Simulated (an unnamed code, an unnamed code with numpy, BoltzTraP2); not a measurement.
# AlN: polar coupling, polarons and model mobilities

Wanted: Fröhlich constants, polaron energies and a first estimate of mobilities in AlN.

Calculated with the unnamed code; DFT LDA, scalar-relativistic, plane waves, PAW.

The experiments to compare with:

“Bond-bending modes and stability of tetrahedral semiconductors under high pressure: a puzzle of AlN” (2003, arxiv:cond-mat/0301045) reports for AlN, wurtzite, by Raman, backscattering, 514.5 nm (20 um thick crystal grown on sapphire by vapor phase epitaxy, 300 K): Raman mode (E2(low), bond-bending E2^1) 249 cm⁻¹; Raman mode (A1(TO)) 610 cm⁻¹; Raman mode (E2(high), E2^2) 657 cm⁻¹; Raman mode (E1(TO)) 669 cm⁻¹.

Most raw output is cut from this account.

The database entry behind the starting cell differs from later determinations by our own check (inner coordinate u about 0.002 short), so it need not match the best structure at ambient conditions.

### Step 1. Set-up

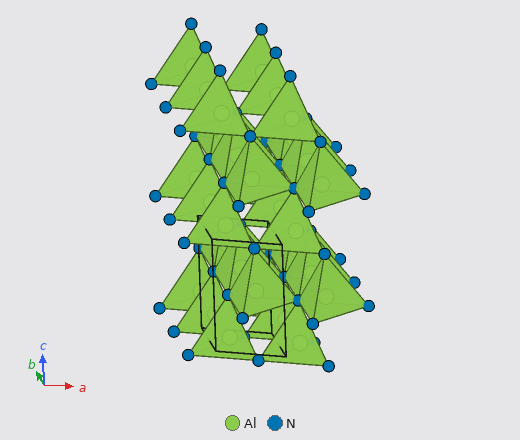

The starting structure, seen slightly off an axis (aluminium green, nitrogen blue). 2×3×2 cells are drawn. Some periodic images of atoms are drawn too.

### Step 2. Run at the given cell

The cell keeps its given size, so that the results do not carry the functional's error in volume. The ions relax in it.

input.yaml reads:

```yaml
crystal:
  lattice:
    - [3.113, 0.0, 0.0]
    - [-1.5565, 2.695937, 0.0]
    - [0.0, 0.0, 4.981]
  atoms:
    - { symbol: Al, position: [0.333333, 0.666667, 0.0] }
    - { symbol: Al, position: [0.666667, 0.333333, 0.5] }
    - { symbol: "N", position: [0.333333, 0.666667, 0.38] }
    - { symbol: "N", position: [0.666667, 0.333333, 0.88] }
kpoints:
  mp_grid: { grid: [9, 9, 6] }
hamiltonian:
  xc: lda
scf:
  occupations: { method: gaussian, width: 0.02 }
output:
  forces: true
  stress: true
  eigenvalues: true
  populations: true
  write_density: true
  write_potential: true
  elf: true
  volumetric_format: npy
relax:
  adjacent_minimum: "off"
  f_tol: 0.001
  max_steps: 60
```

Command:

```bash
> dft run input.yaml --threads 4 --pin off --max-ram 9216MiB --backend cpu --events-out ev --progress --plain --runs-dir out
```

The job ended after 2.6 s (4 threads of Intel Xeon Platinum 8488C (Sapphire Rapids), shared host; peak memory 0.4 GiB).

Step by step:

```
step  energy less that of the first step (eV)  largest force component (eV/Å)
   1                                   0.0000                          0.1166
   2                                  -0.0005                          0.0864
   3                                  -0.0011                          0.0020
   4                                  -0.0011                          0.0020
   5                                  -0.0011                          0.0000
```

Forces are held to the 12 operations that the run works with; a distortion that breaks them can't arise in this run.

Numbers from this step:

```yaml
free_energy: -1779.6998 eV
pressure: -4.690 GPa
energy_per_atom: -444.9249 eV
volume_per_atom: 10.45 Å³
vbm_k: 0, 0, 0
cbm_k: 0, 0, 0
gap_on_the_ground_state_mesh: 4.211 eV
direct_gap_on_the_ground_state_mesh: 4.211 eV
```

The relaxation ends 0.3 meV an atom lower, with a largest force component of 2.2e-5 eV/Å.

### Step 3. Curvature at the band edges

The curvature is taken from levels at small steps around each extremum, in 13 directions and at two step lengths.

input.yaml reads:

```yaml
crystal:
  lattice:
    - [3.1129999527, 0.0, 0.0]
    - [-1.5564999763, 2.695937041, 0.0]
    - [0.0, 0.0, 4.981]
  atoms:
    - { symbol: Al, position: [0.3333333333, 0.6666666667, -0.0009330494] }
    - { symbol: Al, position: [0.6666666667, 0.3333333333, 0.4990669506] }
    - { symbol: "N", position: [0.3333333333, 0.6666666667, 0.3809330494] }
    - { symbol: "N", position: [0.6666666667, 0.3333333333, 0.8809330494] }
kpoints:
  mp_grid: { grid: [9, 9, 6] }
hamiltonian:
  xc: lda
scf:
  occupations: { method: gaussian, width: 0.01 }
  n_extra_bands: 10
output:
  eigenvalues: true
  eigenstates:
    kpoints:
      - [0.0, 0.0, 0.0]
      - [0.003963595, -0.001981797, 0.0]
      - [0.0, 0.003432574, 0.0]
      - [0.0, 0.0, 0.006342006]
      - [0.002802685, 0.001025854, 0.0]
      - [0.002802685, -0.003828538, 0.0]
      - [0.002802685, -0.001401342, 0.004484476]
      - [0.002802685, -0.001401342, -0.004484476]
      [... 204 more points cut here ...]
checkpoint:
  read: start.run
  write: ck
  compress: false
  write_wavefunctions: false
  write_every: 100000
```

Wall time 2.2 s (4 threads); peak memory 0.39 GiB; 7.9 s of CPU time.

Numbers from this step:

* gap: 4.211 eV
* least direct gap at the extrema: 4.211 eV

Principal masses from central differences at 0.008 and 0.03 1/Å; none where several bands meet, where no mass tensor could be fitted or where the gap at the point is too small for a parabola. Band extrema:

```
      band          point      k1      k2      k3  valleys in the zone  degeneracy  E - E_VBM (eV)  direct gap there (eV)  m1 (m_e)  m2 (m_e)  m3 (m_e)  DOS mass of one valley (m_e)  conductivity mass (m_e)  non-parabolicity (1/eV)
conduction              Γ       0       0       0                    1           1           4.211                  4.211     0.299      0.31      0.31                         0.306                    0.306                        -
conduction  (0,-0.5,0.34)       0    -0.5  0.3353                    6           1           4.849                  5.936       0.4     0.441     0.816                         0.524                    0.501                        -
conduction              K  0.3333  0.3333       0                    2           1           4.916                  7.321     0.394     0.641     0.642                         0.545                     0.53                        -
   valence              Γ       0       0       0                    1           1               0                  4.211     0.233      2.44      2.44                          1.12                    0.588                        -
```

The refined gap is 4.211 eV, within a few meV of the value on the ground-state mesh.

### Step 4. Zone-centre phonons and dielectric response

Polar scattering is set by the two dielectric constants and the longitudinal optical modes, which linear response at the zone centre gives.

input.yaml, the sections that differ from step 3:

```yaml
scf:
  occupations: { method: fixed }
output:
  eigenvalues: true
phonons:
  method: dfpt
  dielectric: true
  rigid_motions: translations
# crystal, kpoints, hamiltonian: as in step 3
# checkpoint: removed
```

Elapsed: 17 s, on 4 threads; peak memory 0.64 GiB.

This step gave:

```yaml
point_group: 6mm
```

ε∞:

```
4.44 0.00 0.00
0.00 4.44 0.00
0.00 0.00 4.66
```

ε₀ (ions relaxed, fixed cell):

```
8.25 0.00 0.00
0.00 8.25 0.00
0.00 0.00 9.78
```

Born charge (rows field, columns displacement) (e), principal values of the symmetric part by kind of site:

```
atom  atoms with these values    low  middle   high   mean
 Al1                        2   2.53    2.53   2.69   2.58
  N3                        2  -2.69   -2.53  -2.53  -2.58
```

In full for Al1:

```
2.53 0.00 0.00
0.00 2.53 0.00
0.00 0.00 2.69
```

Transverse modes. Lines of the infrared spectrum (strongest = 100):

```
position (cm⁻¹)  label  IR intensity ((D/A)^2/amu), degenerate modes summed, relative
            240     E2                                                            0.0
            541     B1                                                            0.0
            600     A1                                                             56
            641     E2                                                            0.0
            655     E1                                                            100
            711     B1                                                            0.0
```

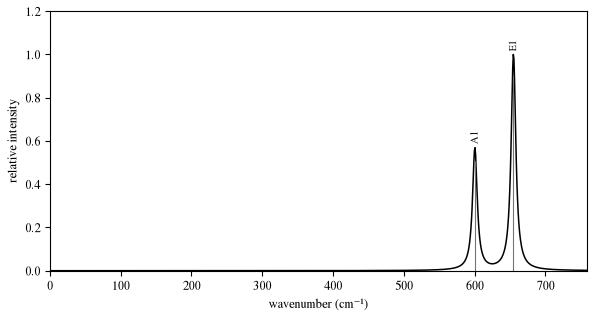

The infrared spectrum, broadened with Lorentzians of width 8 cm⁻¹; bars mark the lines.

No LO-TO term; unit eigenvectors of the mass-weighted matrix. The modes at Γ (shares of kinetic energy by element, %):

```
mode  frequency (cm⁻¹)  symmetry  Al %  N %
   1               0.0         -    66   34
   2               0.0         -    66   34
   3               0.0         -    66   34
   4             240.1        E2    71   29
   5             240.1        E2    71   29
   6             540.9        B1   100    0
   7             600.4        A1    34   66
   8             641.1        E2    29   71
   9             641.1        E2    29   71
  10             654.9        E1    34   66
  11             654.9        E1    34   66
  12             711.4        B1     0  100
```

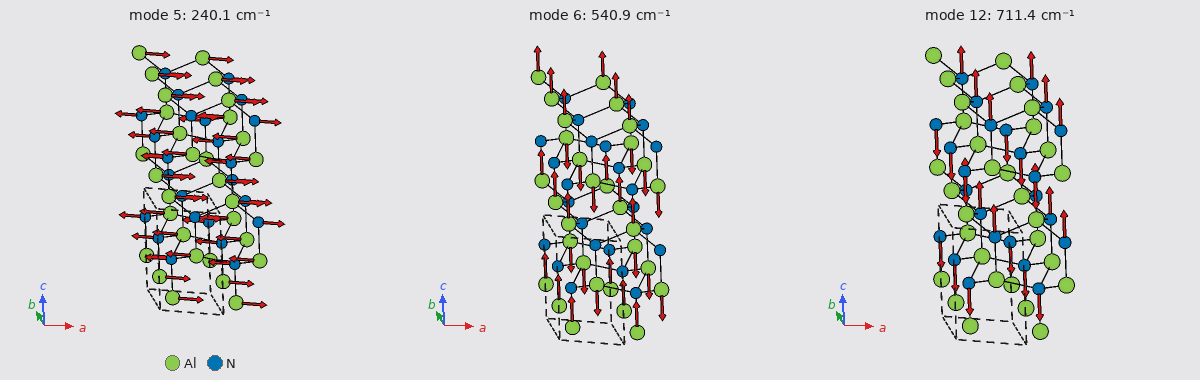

Displacement patterns of modes 5, 6 and 12 at Γ; arrows are exaggerated. 2×3×2 cells are drawn. Some periodic images of atoms are drawn too.

The ions raise the dielectric constant from 4.51 to 8.76, as means over the axes. At Γ itself the modes leave out the LO-TO term; with it the longitudinal polar modes lie above their transverse partners.

### Step 5. Polaron and mobility models

The masses and dielectric data now enter closed formulas: Feynman's polaron for polar coupling.

This step: DFT LDA, scalar-relativistic, plane waves, PAW (unnamed code with numpy post-processing).

This step gave:

| Quantity | Value |
| --- | --- |
| electron hydrogenic level | 54.3 meV, effective-mass donor or acceptor, conductivity mass and static constant |
| electron bohr radius | 15.1 Å |
| hole hydrogenic level | 104 meV, effective-mass donor or acceptor, conductivity mass and static constant |
| hole bohr radius | 7.89 Å |
| Fröhlich estimate of the gap shift | -211.6 meV, zero-point, weak-coupling estimate |
| Wannier exciton binding | 135, 35.7 meV, with eps_inf and with eps_static |

Isotropic Froehlich model, one effective LO mode; binding, v, w, mass and radius near 0 K, while the mobility takes v and w at 300 K. Polarons, by row:

```
 carrier  Froehlich alpha  alpha hw (meV)  Feynman binding energy (meV)     v     w  model mass v²/w² (band masses)  radius (Å)  Hellwarth mobility at 300 K (cm²/Vs)
electron            0.662            72.6                          73.6  3.02  2.86                            1.11        33.4                                   477
    hole             1.26             139                           142  3.09  2.78                            1.24        12.5                                   114
```

Polar modes alone. Table of electron mobility, Hellwarth polaron by temperature:

```
temperature (K)  electron mobility, Hellwarth polaron (cm²/Vs)
            100                                          8.7e5
            150                                          18100
            200                                           2820
            300                                            477
            400                                            206
            500                                            126
            700                                           73.1
```

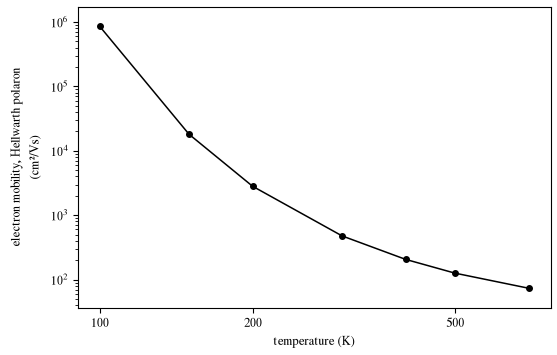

Electron mobility, Hellwarth polaron against temperature.

Polar modes alone. Table of hole mobility, Hellwarth polaron by temperature:

```
temperature (K)  hole mobility, Hellwarth polaron (cm²/Vs)
            100                                      2.1e5
            150                                       4360
            200                                        677
            300                                        114
            400                                       49.2
            500                                       30.2
            700                                       17.6
```

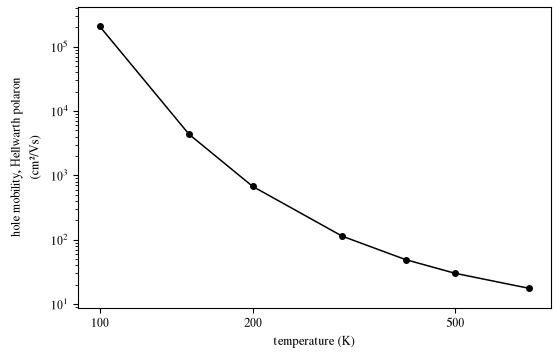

Hole mobility, Hellwarth polaron, plotted against temperature.

Formulas: α = (e²/4πε₀ħ)(1/ε∞ − 1/ε₀)√(m/2ħω) with the density-of-states mass of one valley; Feynman's variational v and w at temperature (Ōsaka), with Hellwarth's mobility on the conductivity mass; acoustic rate ∝ D² kT g(E)/C; Brooks–Herring impurities; elastic rates added at each energy, and the polar term solved with its in-scattering on Rode's ladder of energies E ± ħω; hydrogenic level 13.6 eV · m/ε₀² on the conductivity mass.

The models took:

| Property | Result |
| --- | --- |
| masses from | DFT LDA, scalar-relativistic, plane waves, PAW  |
| coupling from | DFT LDA, scalar-relativistic, plane waves, PAW  |
| ε∞ | 4.513  |
| ε static | 8.759  |
| LO energy | 109.7 meV, effective (Hellwarth-Biaggio B) |
| electron DOS mass | 0.306 m_e, one valley and band |
| electron conductivity mass | 0.306 m_e |
| electron valleys or bands | 1  |
| hole DOS mass | 1.12 m_e, one valley and band |
| hole conductivity mass | 0.588 m_e |
| hole valleys or bands | 1  |

### Step 6. Summary of results

```json
{
 "electron polaron": "α = 0.662, binding 73.6 meV, Hellwarth mobility (polar modes) 477 cm²/Vs at 300 K",
 "hole polaron": "α = 1.26, binding 142 meV, Hellwarth mobility (polar modes) 114 cm²/Vs at 300 K",
 "electron hydrogenic level": "54.3 meV, effective-mass donor or acceptor, conductivity mass and static constant",
 "electron bohr radius": "15.1 Å",
 "hole hydrogenic level": "104 meV, effective-mass donor or acceptor, conductivity mass and static constant",
 "hole bohr radius": "7.89 Å",
 "Fröhlich estimate of the gap shift": "-211.6 meV, zero-point, weak-coupling estimate",
 "Wannier exciton binding": "135, 35.7 meV, with eps_inf and with eps_static"
}
```

What this shows: The electron couples weakly to the polar modes (α under 1), and a band picture holds. The hole couples with intermediate strength, and forms a large polaron of raised mass. No relaxation-time mobility is given for the electron: no elastic constants were obtained for the acoustic part. No relaxation-time mobility is given for the hole: no elastic constants were obtained for the acoustic part. The continuum model cannot tell whether a carrier traps itself on a few atoms, as holes do in many halides and oxides. The masses differ strongly by direction, which one averaged mobility hides. These are closed-form models on parabolic, isotropic bands, good for trends. They leave out intervalley, optical deformation and piezoelectric scattering, so where polar coupling is weak the mobilities can be several times too high, for holes up to ten times. Semilocal functionals usually give gaps that are too small, and light masses that are too light along with them. The cell is held at the given size, where this functional leaves a pressure of -4.7 GPa; gaps, masses and elastic constants belong to that cell. Heavy hole masses rest on level differences of a few meV, which the changing plane-wave count disturbs at this cutoff; they can be off by a quarter.

Computed beside measured:

```
                                     quantity  measured           LDA
Raman mode, E2(low), bond-bending E2^1 (cm⁻¹)       249  240 (-3.6 %)
                    Raman mode, A1(TO) (cm⁻¹)       610  600 (-1.6 %)
            Raman mode, E2(high), E2^2 (cm⁻¹)       657  641 (-2.4 %)
                    Raman mode, E1(TO) (cm⁻¹)       669  655 (-2.1 %)
```

Measured values from arxiv:cond-mat/0301045 (2003).

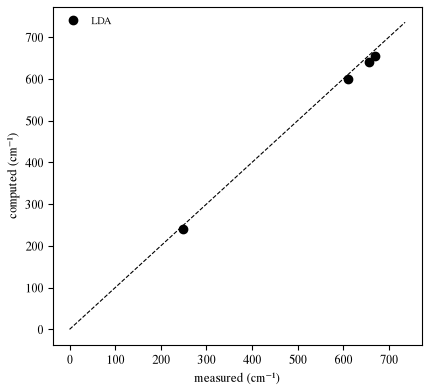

Computed against measured frequencies; the dashed line marks agreement.

**Verdict.** Measured modes were matched to the nearest mode of that symmetry; at LDA, 4 of them have a partner, and the computed frequencies miss them by 2.4 % on average (mean signed -2.4 %), which is good agreement. The grades are ours: good and fair within 3 and 7 % for the Raman mode. Zero-point motion and thermal motion (measured at up to 300 K) are not in the computed Raman mode.

[Launcher and loader lines and one remark on files are left out of these logs.]

[Logs are printed without paths, hosts, clocks, repeated set-up lines and the standing remarks that a program may print on its own settings, such as how far it seeks lower states.]

[Hosts, paths, dates, database ids (printed as entryN), source tags and the programs' standing remarks are cut or masked in the printed files.]
